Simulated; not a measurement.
# The vacancy V_Br (site 2) in Li6MgBr8 (Fm-3m) at charge +1, part 2 of 2

Wanted: the geometry of V_Br (site 2) at charge +1 in Li6MgBr8 (Fm-3m), and the states that it brings. We take a cell of 60 host atoms with 1 Br taken out.

Plane-wave PAW DFT, PBEsol; relaxation and single points of a defect supercell at fixed charge in a uniform background.

So far: Set-up; Relaxing the atoms, PBEsol.

## Step 3: Single point

Level of this step: plane-wave PAW DFT, PBEsol; single point of a charged defect supercell on the structure relaxed with PBEsol.

Defect states can disperse in a cell of this size, so the energy is taken again at a 2×2×2 shifted mesh, on the relaxed structure. This run also reports how far each state near the gap is spread.

The sampling is now a 2×2×2 shifted mesh.

Contents of qp1.point/input.yaml:

```yaml
crystal:
  checkpoint: "../qp1.relax.run"
  host: checkpoint
total_charge: 1
basis:
  ecutwfc: 420
  xc_grid: 2
hamiltonian:
  xc: pbesol
kpoints:
  mp_grid: { grid: [2, 2, 2], shift: [0.5, 0.5, 0.5] }
scf:
  occupations: { method: fermi_dirac, width: 0.01 }
  max_iter: 80
output:
  forces: true
  eigenvalues: true
  charged_corrections:
    epsilon: 3.52
    static_epsilon: 11.03
    defect_position: [0.25, 0.25, 0.75]
  eigenstates: { localisation: true }
  populations: true
  band_densities: [{ bands: [v1, v1] }, { bands: [c1, c1] }]
  write_density: true
  write_potential: true
  volumetric_format: npy
checkpoint:
  read: "../qp1.relax.run"
  write: "../qp1.point.run"
  compress: false
  write_wavefunctions: false
  write_every: 100000
```

The run is started by

```bash
> dft run input.yaml --threads 4 --pin off --max-ram 7536MiB --backend cpu --events-out ev --progress --plain --runs-dir out
```

Numbers of over 12 decimals in the logs are rounded to 6 here.

What it wrote:

```text
[...]
crystal.checkpoint: the structure is that of <dir>, a `relax` run, at its step 4: its result, under pbesol at a charge of 1 e; 59 atoms read, 0 with a starting moment; crystal.structure_sha256 for this input is
[...]
Crystal: 59 atoms, lattice volume = 1276.281 Å³
Basis set: ecut = 420 eV, 24885 PW (Γ), exchange–correlation on 150×150×150 points (8 copies of the dense FFT grid, shifted against one another)
Bands: 223, of which v1, the nominal top of the filled ones, is band 164 counted from 1 (163 counted from 0)
Symmetry: 1 space group operations
[...]
k-points: 4 of 8 (time reversal used)
[...]
Stability of the state it starts from, as read at its close in the unpolarized treatment: not read negative (Ritz values of 1 − χ₀K, real part plus size of imaginary part, from 0.98 to 1.4, by its mixing steps under no symmetry)
[...]
iter 1 solved again at ethr=5.87e-7 eV; its pass at ethr=3.10e-3 eV (dr2=1.92e-3 eV) is discarded
[...]
SCF iter   5: F=-97445.890235 eV  HF=-97445.890235 eV  |F-HF|=3.30e-8  |Δ(HF+E_count)|=   3.67e-7  Δρ=1.68e-6  dr2=3.23e-8  ethr=3.05e-11  ⟨swp⟩=24.2  Hψ=8760  notcnv=0
SCF 1 converged in 5 iterations: F = -97445.890235 eV  dr2 = 3.23e-8
[...]
SCF converged after 5 iterations
Free energy (F): -97445.890235 eV
[...]
Internal energy: -97445.890235 eV  (E = F + TS)
E sigma→0 (E₀):  -97445.890235 eV
Fermi energy:    4.504890 eV
[...]
--- Forces (eV/Å), atoms counted from 1 ---
  atom   1  Li    -0.00027025    -0.00065696    -0.00010571
  atom   2  Li    -0.00025966     0.00336768    -0.00050476
  [... 4 atoms left out ...]
  atom   7  Li     0.00295734    -0.00086334    -0.00110646
  [... 1 atom left out ...]
  atom   9  Li    -0.00254321     0.00034044     0.00089137
  [... 3 atoms left out ...]
  atom  13  Li     0.00203433    -0.00253277     0.00136070
  [... 3 atoms left out ...]
  atom  17  Li    -0.00000477    -0.00009961     0.00284360
  [... 3 atoms left out ...]
  atom  21  Li     0.00136410     0.00111401    -0.00217710
  [... 16 atoms left out ...]
  atom  38  Br    -0.00220254    -0.00264264    -0.00258902
  [... 12 atoms left out ...]
  atom  51  Br     0.00566284     0.00505649    -0.00016819
  [... 2 atoms left out ...]
  atom  54  Br    -0.00431314    -0.00227461    -0.00294021
  [... 3 atoms left out ...]
  atom  58  Br     0.00456142    -0.00005787     0.00497196
  [... 1 atom left out ...]
  max |Σ_I F_I| component: 1.79e-4 eV/Å
--- Charged-cell corrections in eV (Makov–Payne, q = +1.000 e, ε = 3.520 of the electrons, 11.030 with the ions) ---
[...]
E_corr1          = +0.535018  (monopole, q²α_M/2εL)
  F Makov-Payne    = n/a  (the rows are of the electrons' constant alone; dft place-levels tells what screens the charge)
[...]
--- Band table (eV) ---
[...]
[... further k-points left out ...]
--- Löwdin populations: 59 sites ---
  site symbol       q [e]
     0     Li      2.3896
     1     Li      2.3798
  [... 4 atoms left out ...]
     6     Li      2.3798
  [... 1 atom left out ...]
     8     Li      2.3796
  [... 3 atoms left out ...]
    12     Li      2.3795
  [... 3 atoms left out ...]
    16     Li      2.3798
  [... 3 atoms left out ...]
    20     Li      2.3796
  [... 16 atoms left out ...]
    37     Br      7.5524
  [... 12 atoms left out ...]
    50     Br      7.5524
  [... 2 atoms left out ...]
    53     Br      7.5523
  [... 3 atoms left out ...]
    57     Br      7.5524
  [... 1 atom left out ...]
  spilling = 0.007226 (of n_electrons = 328.000000)
--- Band densities, each state counted as filled ---
  window                                       electrons  max residual (eV)  cut levels
  bands: [v1, v1]                               2.000000             1.5e-9           4
  bands: [c1, c1]                               2.000000             2.7e-4           0
```

Elapsed: 76 s, on 4 threads of Arm Neoverse V2, shared host; peak memory 4.8 GiB.

The column dr2 measures how far the density is from self-consistency, as an energy; F and HF (Harris–Foulkes) agree once it is small.

Under PBEsol at a 2×2×2 shifted mesh the largest force component on this structure is 0.01 eV/Å.

From eigenstates.tsv, first k-point; energies on the run's zero. The participation number counts the atoms that a state is spread over, of 59; bands count from 0.

```csv
spin,band,energy (eV),occupation,participation,largest share on,share
both,158,1.923,2.00,29.9,Br52,0.06
both,159,2.046,2.00,24.3,Br32,0.10
both,160,2.046,2.00,24.3,Br32,0.10
both,161,2.085,2.00,31.4,Br54,0.04
both,162,2.140,2.00,32.8,Br34,0.06
both,163,2.140,2.00,32.8,Br41,0.05
both,164,6.863,0.00,16.0,Li9,0.10
both,165,7.566,0.00,32.0,Mg25,0.07
both,166,8.005,0.00,54.0,Mg28,0.04
both,167,8.135,0.00,47.2,Br33,0.03
both,168,8.316,0.00,56.1,Mg26,0.03
```

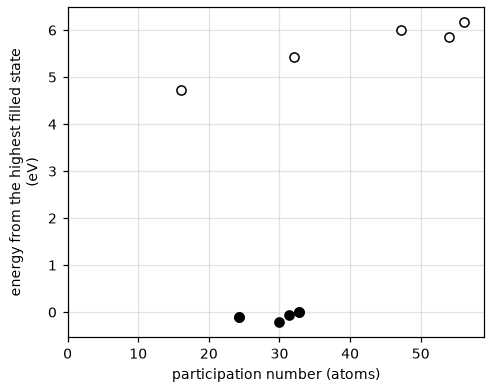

States next to the filling edge at the first k-point: energy against spread. Filled marks are occupied, open marks empty.

Under PBEsol at the first k-point of a 2×2×2 shifted mesh, the highest filled state is spread over 33 of 59 atoms, and the lowest empty one, 4.72 eV above it, is spread over 16 of 59 atoms.

Löwdin populations of the atoms near the centre, and their excess over far atoms of the same element, which can also hold differences between inequivalent host sites (the log counts sites from 0):

```csv
atom,distance from the centre (Å),electrons,excess
Li7,2.94,2.380,-0.010
Li13,2.94,2.380,-0.010
Li17,2.94,2.380,-0.010
Li21,2.94,2.380,-0.010
Li2,2.94,2.380,-0.010
Li9,2.95,2.380,-0.010
Br54,3.75,7.552,0.004
Br58,3.75,7.552,0.004
```

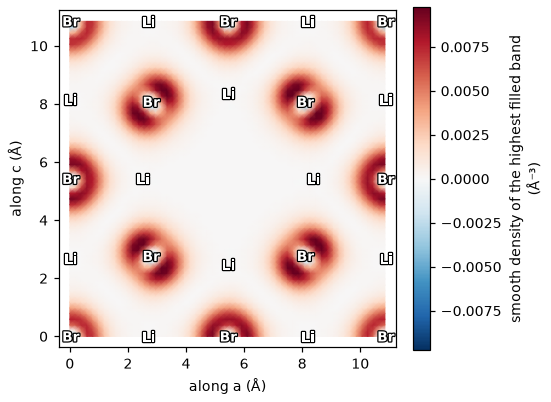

Smooth density of the highest filled band in the ac plane at fractional y = 0.250, through the centre, with atoms of Li and Br within 0.45 Å of it.

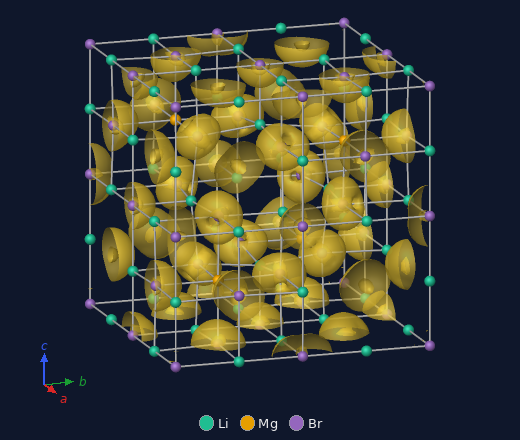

Surface of smooth density of the highest filled band = 0.0056 Å⁻³, which holds about 50 % of the integral of its size.

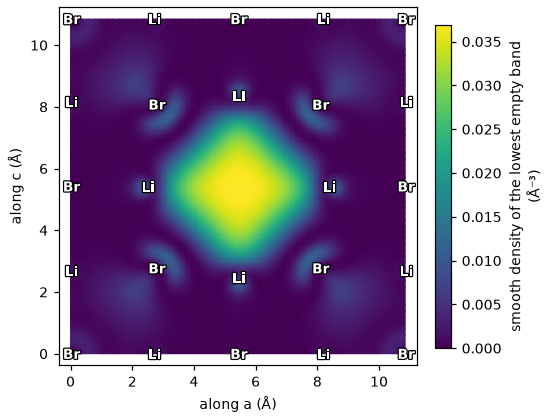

Smooth density of the lowest empty band in the ac plane at fractional y = 0.250, through the centre, with atoms of Li and Br within 0.45 Å of it.

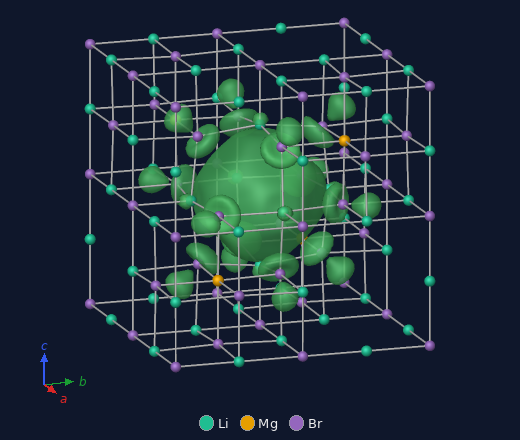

Surface of smooth density of the lowest empty band = 0.0042 Å⁻³, which holds about 70 % of the integral of its size.

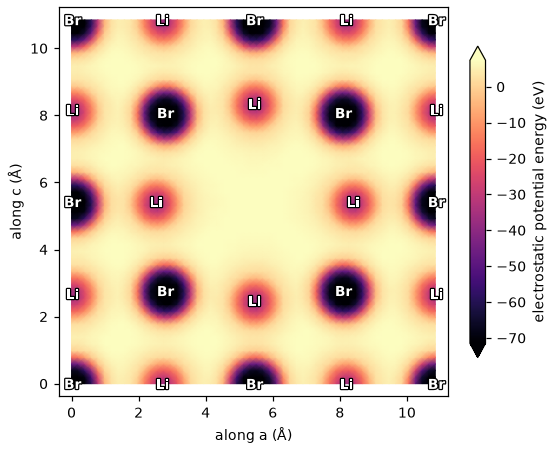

Electrostatic potential energy in the ac plane at fractional y = 0.250, through the centre, with atoms of Li and Br within 0.45 Å of it. With pseudopotentials it is smooth inside the atoms' cores, unlike the true potential.

## Step 4: Outcome

```yaml
charge: +1
total_moment: none, the run has no spin polarisation
energy_gained_in_the_first_finished_relaxation_of_this_state_as_set_up: 0.88 eV, from the randomly displaced start
largest_displacement_from_the_ideal_sites: 0.23 Å
atoms_nearest_to_the_centre: Li 2.94, Li 2.94, Li 2.94, Li 2.94, Li 2.94, Li 2.95 Å
correction_by_place_levels_image_charge_and_alignment_pbesol: -0.05 eV
highest_filled_state_at_the_first_k_point: spread over 33 of 59 atoms
lowest_empty_state_at_the_first_k_point: 4.72 eV above it, spread over 16 of 59 atoms
```

At charge +1 the cell relaxes by 0.88 eV from its start (a figure that depends in part on that start) in its first finished relaxation; after the last one (PBEsol) atoms stand up to 0.23 Å from the ideal sites; at the first k-point the highest filled state is spread over 33 of 59 atoms and the lowest empty one lies 4.72 eV above it. place-levels (PBEsol) holds charge +1 at 0 μB, and puts (+1/0) at 3.82 eV above the valence top, with a gap of 4.68 eV. The energy fell by 0.875 eV from the randomly displaced start; against the sites as typed, Li9 ends farthest off, by 0.23 Å, once the mean shift is taken out. Against a neutral run at the same places, place-levels reads the difference in charge as narrow (1.20 Å where it is widest against the cell, wide from 1.88 Å); the carrier so read can be that of either run. What this leaves open: PBEsol makes the gap too small and tends to spread out bound carriers.

[Logs are printed without paths, hosts, clocks, repeated set-up lines and the standing remarks that a program may print on its own settings, such as how far it seeks lower states.]

[Hosts, paths, dates, database ids (printed as entryN), source tags and the programs' standing remarks are cut or masked in the printed files.]

[A defect's name tells the site on which it was built; relaxed atoms can leave that site.]

[For some hosts the program warned that the k-mesh of the response run may be too coarse for force constants and the static dielectric constant; such warnings are not shown here.]
